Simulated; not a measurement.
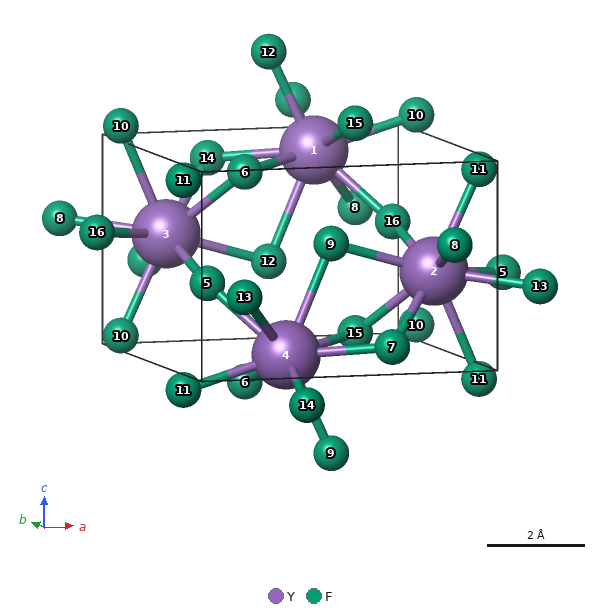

The structure as given in the input (ball-and-stick view of the cell of the calculation, seen slightly off an axis; bonded neighbours outside the cell are drawn too; atoms are numbered from 1 in the order of the input).

**Single-point calculation, with input and output: YF$_{3}$**

System: YF$_{3}$ (16 atoms in the cell).
Method: DFT PBEsol, scalar-relativistic, plane waves, PAW, no spin polarisation.

The structure derives from a Materials Project entry. Figures and captions count atoms from 1; the log counts them from 0 in places.

### Input file
```yaml
crystal:
  lattice:
    - [6.38818413, 0.0, 0.0]
    - [0.0, 6.85619609, 0.0]
    - [0.0, 0.0, 4.35539975]
  atoms:
    - { symbol: "Y", position: [0.63082763, 0.75, 0.93669724] }
    - { symbol: "Y", position: [0.86917237, 0.25, 0.43669724] }
    - { symbol: "Y", position: [0.13082763, 0.75, 0.56330276] }
    - { symbol: "Y", position: [0.36917237, 0.25, 0.06330276] }
    - { symbol: F, position: [0.16554485, 0.43706078, 0.38135667] }
    - { symbol: F, position: [0.33445515, 0.56293922, 0.88135667] }
    - { symbol: F, position: [0.66554485, 0.06293922, 0.11864333] }
    - { symbol: F, position: [0.83445515, 0.93706078, 0.61864333] }
    - { symbol: F, position: [0.52183381, 0.25, 0.58597858] }
    - { symbol: F, position: [0.97816619, 0.75, 0.08597858] }
    - { symbol: F, position: [0.02183381, 0.25, 0.91402142] }
    - { symbol: F, position: [0.47816619, 0.75, 0.41402142] }
    - { symbol: F, position: [0.16554485, 0.06293922, 0.38135667] }
    - { symbol: F, position: [0.33445515, 0.93706078, 0.88135667] }
    - { symbol: F, position: [0.66554485, 0.43706078, 0.11864333] }
    - { symbol: F, position: [0.83445515, 0.56293922, 0.61864333] }
basis:
  ecutwfc: 420
kpoints:
  mp_grid: { grid: [4, 4, 4] }
hamiltonian:
  xc: pbesol
scf:
  occupations: { method: gaussian, width: 0.1 }
output:
  forces: true
  stress: true
  eigenvalues: true
```

Run on 8 threads of Arm Neoverse V2, 24 GiB of memory available, shared host.

Run as:
```bash
dft run input.yaml --threads 8 --pin off --max-ram 14336MiB --backend cpu --events-out ev --progress --plain --runs-dir out
```

### The program's output
```
Engine: dft, aarch64-unknown-linux-gnu
Pseudopotentials: kind: paw
Pseudopotential: Y, paw, valence charge 11, recommended cutoff 420 eV (normal), Y.paw
Pseudopotential: F, paw, valence charge 7, recommended cutoff 420 eV (normal), F.paw
Functional definition: PBEsol
  exchange = pbesol_x
  correlation = pbesol_c
Crystal: 16 atoms, lattice volume = 190.761 Å³
Basis set: ecut = 420 eV, 3721 PW (Γ), exchange–correlation on 90×96×60 points (8 copies of the dense FFT grid, shifted against one another)
Bands: 80, of which v1, the nominal top of the filled ones, is band 64 counted from 1 (63 counted from 0)
Symmetry: 8 space group operations
Space group: Pnma (ITA 62), of the structure as read, at distance tolerance 5.8e-5 Å
k-points: 27 of 64
Non-local potential: Y, projectors of the file, l = 0: 3, l = 1: 2, l = 2: 2, l = 3: 1
Non-local potential: F, projectors of the file, l = 0: 2, l = 1: 2, l = 2: 1
PAW form: soft (Blöchl's): semilocal exchange-correlation on the pseudo side does not see the compensation charge
PAW frozen core: Y, regenerated for the run's functional, and the local potential with it (the file was generated under x = pbe(κ = 0.804, μ = 0.2195149727645171), c = pbe(β = 0.06672455060314922))
PAW frozen core: F, regenerated for the run's functional, and the local potential with it (the file was generated under x = pbe(κ = 0.804, μ = 0.2195149727645171), c = pbe(β = 0.06672455060314922))
PAW one-centre angular grid: Y, 590 points (default); XC on 64 Gauss nodes
PAW one-centre angular grid: F, 110 points (default); XC on 64 Gauss nodes
Initial density: superposition of atomic densities (neutral atoms: chi_scale 0, normalization atom), corrected by the library's trained network
Initial wavefunctions: pseudopotential atomic-orbital guess
Functional: x = pbesol(κ = 0.804, μ = 0.12345679012345678), c = pbesol(β = 0.046)
SCF iter   1: F=—  HF=-24818.637158 eV  |F-HF|=—  |Δ(HF+E_count)|=         —  Δρ=1.74e-2  dr2=3.63e-1  ethr=1.77e-3  ⟨swp⟩=4.9  Hψ=7848  notcnv=0
preconditioner: auto → Resta (q_TF=auto, 2.553 Å⁻¹)  ε∞=3.8  [insulator: Δε(μ)=7.596 eV  Ē_g=17.469 eV  σ=0.100 eV  W_gap=1.00  n_scr=54 (ndim 8)  ℏωp=29.5 eV  f_vac=0.034  D(μ)=0.00/eV (n_scr^D=0)  ε∞_Penn≈3.8]
SCF iter   2: F=—  HF=-24818.537164 eV  |F-HF|=—  |Δ(HF+E_count)|=   1.00e-1  Δρ=2.93e-3  dr2=4.97e-3  ethr=2.84e-4  ⟨swp⟩=2.0  Hψ=3642  notcnv=0  defer=245
SCF iter   3: F=—  HF=-24818.537651 eV  |F-HF|=—  |Δ(HF+E_count)|=   4.87e-4  Δρ=1.20e-3  dr2=1.27e-3  ethr=3.88e-6  ⟨swp⟩=2.0  Hψ=2886  notcnv=0  defer=110
automatic band count: iteration 3 solves 75 bands in place of 80: the levels show a gap, and the empty bands left out lie too high to hold charge; the band table lists the bands solved (type scf.n_extra_bands for more)
SCF iter   4: F=—  HF=-24818.538404 eV  |F-HF|=—  |Δ(HF+E_count)|=   7.53e-4  Δρ=2.07e-4  dr2=5.37e-5  ethr=9.94e-7  ⟨swp⟩=2.1  Hψ=3645  notcnv=0  defer=110
SCF iter   5: F=—  HF=-24818.538185 eV  |F-HF|=—  |Δ(HF+E_count)|=   2.19e-4  Δρ=7.05e-5  dr2=5.83e-6  ethr=4.19e-8  ⟨swp⟩=2.0  Hψ=3001  notcnv=0  defer=110
SCF iter   6: F=—  HF=-24818.538190 eV  |F-HF|=—  |Δ(HF+E_count)|=   4.77e-6  Δρ=1.23e-5  dr2=2.06e-7  ethr=4.56e-9  ⟨swp⟩=2.0  Hψ=3323  notcnv=0  defer=110
SCF iter   7: F=-24818.538191 eV  HF=-24818.538191 eV  |F-HF|=3.48e-8  |Δ(HF+E_count)|=   5.09e-7  Δρ=3.05e-6  dr2=2.28e-8  ethr=7.81e-11  ⟨swp⟩=9.0  Hψ=7737  notcnv=0
SCF 1 converged in 7 iterations: F = -24818.538191 eV  dr2 = 2.28e-8
  greatest PAW one-centre occupation: 0.993 electrons in one spin orbital (limit 2), on the Y atom at site 3 (counted from 0), in its partial waves of l = 0
```

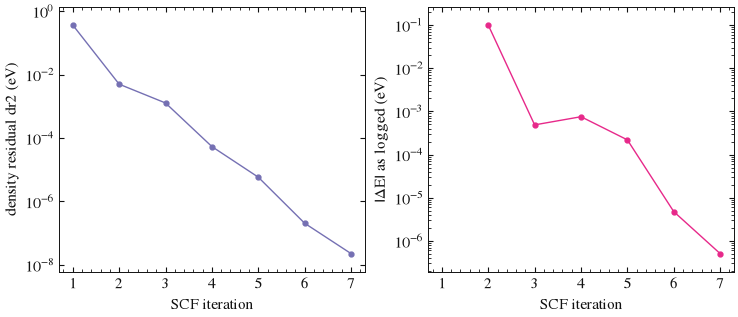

Convergence of the self-consistent field: density residual dr2 and size of the energy change against the SCF iteration. The residual falls at every step.

```
SCF converged after 7 iterations
Free energy (F): -24818.538191 eV
Harris-Foulkes:  -24818.538191 eV  (|F-HF|=3.48e-8)
Internal energy: -24818.538191 eV  (E = F + TS)
E sigma→0 (E₀):  -24818.538191 eV
Fermi energy:    9.384872 eV
--- Per-component energies (eV) ---
  E_band       = -650.180107
  E_kinetic    = 3697.237237
  E_local      = -8185.911887  (includes V_loc(G=0)·N_el)
  E_nonlocal   = 1088.660180
  E_hartree    = 2888.593626
  E_xc         = -1637.345899
  E_vxc        = -2018.922696  (∫ρ·V_xc dr)
  E_paw        = -13417.899439  (= ΣΔE_a)
  E_vpaw       = -1008.457742  (= ΣTr[D̂ρ^β])
  E_aug_tail   = 0.024657  (compensation charges beyond the density's cutoff)
  E_ewald      = -9253.001070
  E_core_change = 1.104403  (= ΣΔE_core)
  E_smearing   = -0.000000  (= −TS)
  E_closure    = 0.000000  (closes the sum)
  Σ components = -24818.538191   (vs F -24818.538191, Δ=0.00e0)
--- Forces (eV/Å), atoms counted from 1 ---
  atom   1  Y     -0.01192570    -0.00000000    -0.00624516
  atom   2  Y      0.01192570    -0.00000000    -0.00624516
  atom   3  Y     -0.01192570     0.00000000     0.00624516
  atom   4  Y      0.01192570     0.00000000     0.00624516
  atom   5  F     -0.04709665    -0.04080863    -0.01205992
  atom   6  F      0.04709665     0.04080863    -0.01205992
  atom   7  F     -0.04709665     0.04080863     0.01205992
  atom   8  F      0.04709665    -0.04080863     0.01205992
  atom   9  F      0.03615714     0.00000000     0.01077023
  atom  10  F     -0.03615714    -0.00000000     0.01077023
  atom  11  F      0.03615714     0.00000000    -0.01077023
  atom  12  F     -0.03615714    -0.00000000    -0.01077023
  atom  13  F     -0.04709665     0.04080863    -0.01205992
  atom  14  F      0.04709665    -0.04080863    -0.01205992
  atom  15  F     -0.04709665    -0.04080863     0.01205992
  atom  16  F      0.04709665     0.04080863     0.01205992
  max |Σ_I F_I| component: 1.39e-17 eV/Å
--- Stress (GPa, compression-positive) ---
       -1.952657       0.000000       0.000000
        0.000000      -1.479350      -0.000000
        0.000000      -0.000000      -1.086027
  P = ⅓ Tr σ = -1.5060 GPa (-15.060 kbar)
--- Band table (eV; the first three rows and the last of 27) ---
  k-point 0: bands = ["-33.1480", "-33.1189", "-33.0945", "-33.0867", "-16.0072", "-15.8354", "-15.7985", "-15.1551", "-14.9787", "-14.9758", "-14.8987", "-14.4036", "-14.3601", "-14.3295", "-14.3233", "-14.2084", "-13.1427", "-13.1384", "-13.0990", "-13.0728", "-12.9966", "-12.8621", "-12.6967", "-12.6090", "-12.3103", "-11.8131", "-11.7991", "-11.5900", "1.6841", "2.2975", "2.3104", "2.3131", "2.4489", "2.5178", "2.6256", "2.7597", "2.9594", "3.1119", "3.2523", "3.3140", "3.3445", "3.4132", "3.5775", "3.6387", "3.7269", "3.8962", "4.0960", "4.1044", "4.1087", "4.1703", "4.3077", "4.3174", "4.3469", "4.3850", "4.6252", "4.6458", "4.7527", "4.9781", "5.1153", "5.1853", "5.3001", "5.3443", "5.3911", "5.4167", "13.3187", "13.6202", "13.6649", "13.8351", "14.0123", "14.1588", "14.1949", "14.2831", "14.4207", "14.4865", "14.5537"]
  k-point 1: bands = ["-33.1406", "-33.1186", "-33.0942", "-33.0874", "-15.8849", "-15.7296", "-15.7162", "-15.2437", "-15.1567", "-15.1406", "-14.8616", "-14.7906", "-14.7161", "-14.4449", "-14.4165", "-14.2592", "-13.1467", "-12.9929", "-12.9207", "-12.7636", "-12.7565", "-12.7030", "-12.5221", "-12.4005", "-12.2422", "-11.9239", "-11.8536", "-11.6965", "1.9341", "2.0055", "2.1205", "2.1612", "2.3692", "2.4637", "2.4854", "3.0790", "3.0935", "3.2339", "3.2795", "3.2960", "3.3316", "3.4813", "3.5353", "3.8683", "3.9099", "3.9571", "4.0233", "4.0251", "4.0949", "4.1679", "4.2671", "4.3515", "4.3915", "4.4638", "4.5689", "4.7795", "4.8371", "4.9376", "4.9851", "5.0741", "5.1481", "5.1886", "5.3993", "5.4347", "13.4663", "13.6557", "13.6804", "13.8381", "13.9305", "13.9686", "14.1026", "14.3341", "14.3860", "14.5269", "14.6494"]
  k-point 2: bands = ["-33.1260", "-33.1260", "-33.0907", "-33.0907", "-15.5854", "-15.5854", "-15.5570", "-15.5570", "-15.3530", "-15.3530", "-14.9758", "-14.9758", "-14.5977", "-14.5977", "-14.5593", "-14.5593", "-12.9415", "-12.9415", "-12.8855", "-12.8855", "-12.3630", "-12.3630", "-12.1725", "-12.1725", "-12.0986", "-12.0986", "-11.9912", "-11.9912", "1.8255", "1.8255", "2.1007", "2.1007", "2.5035", "2.5035", "2.8579", "2.8579", "3.1923", "3.1923", "3.2211", "3.2211", "3.6128", "3.6128", "3.7603", "3.7603", "3.9287", "3.9287", "4.0009", "4.0009", "4.0942", "4.0942", "4.2531", "4.2531", "4.2748", "4.2748", "4.8324", "4.8324", "4.8412", "4.8412", "5.0144", "5.0144", "5.0748", "5.0748", "5.4666", "5.4666", "13.3032", "13.3032", "13.7361", "13.7361", "13.8128", "13.8128", "14.4852", "14.4852", "14.6359", "14.6359", "14.8491"]
  k-point 26: bands = ["-33.1084", "-33.1084", "-33.1084", "-33.1084", "-15.7808", "-15.7808", "-15.7808", "-15.7808", "-14.9650", "-14.9650", "-14.9650", "-14.9650", "-14.3864", "-14.3864", "-14.3864", "-14.3864", "-13.0422", "-13.0422", "-13.0422", "-13.0422", "-12.6197", "-12.6197", "-12.6197", "-12.6197", "-11.7551", "-11.7551", "-11.7551", "-11.7551", "2.3093", "2.3093", "2.3093", "2.3093", "2.4877", "2.4877", "2.4877", "2.4877", "3.0531", "3.0531", "3.0531", "3.0531", "3.6495", "3.6495", "3.6495", "3.6495", "3.8639", "3.8639", "3.8639", "3.8639", "4.2894", "4.2894", "4.2894", "4.2894", "4.6479", "4.6479", "4.6479", "4.6479", "4.8349", "4.8349", "4.8349", "4.8349", "5.2567", "5.2567", "5.2567", "5.2567", "13.6332", "13.6332", "13.6332", "13.6332", "14.1080", "14.1080", "14.1080", "14.1080", "14.7315", "14.7315", "14.7315"]
```

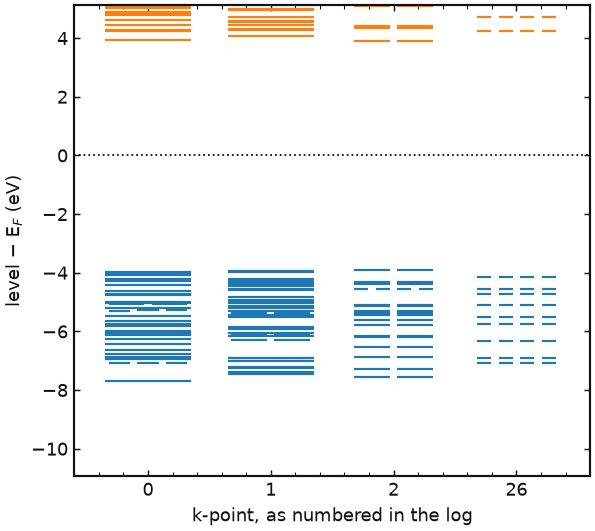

Kohn–Sham levels near the Fermi level (dotted) at the few k-points that the log prints; levels within 0.02 eV of each other stand side by side. Among these points the highest filled and lowest empty levels are 7.84 eV apart, which is the gap on the mesh.

### Key numbers

```csv
quantity,value
outcome,converged
space group (tolerance 0.01 Å),Pnma (62)
electrons treated,128
free energy,−24818.5382 eV
Fermi energy,9.385 eV
gap on the k-point mesh,7.84 eV
pressure,−1.51 GPa
largest force (length of the vector),0.063 eV/Å
wall time,3.4 s (CPU time 22 s)
peak memory,1 GiB
```
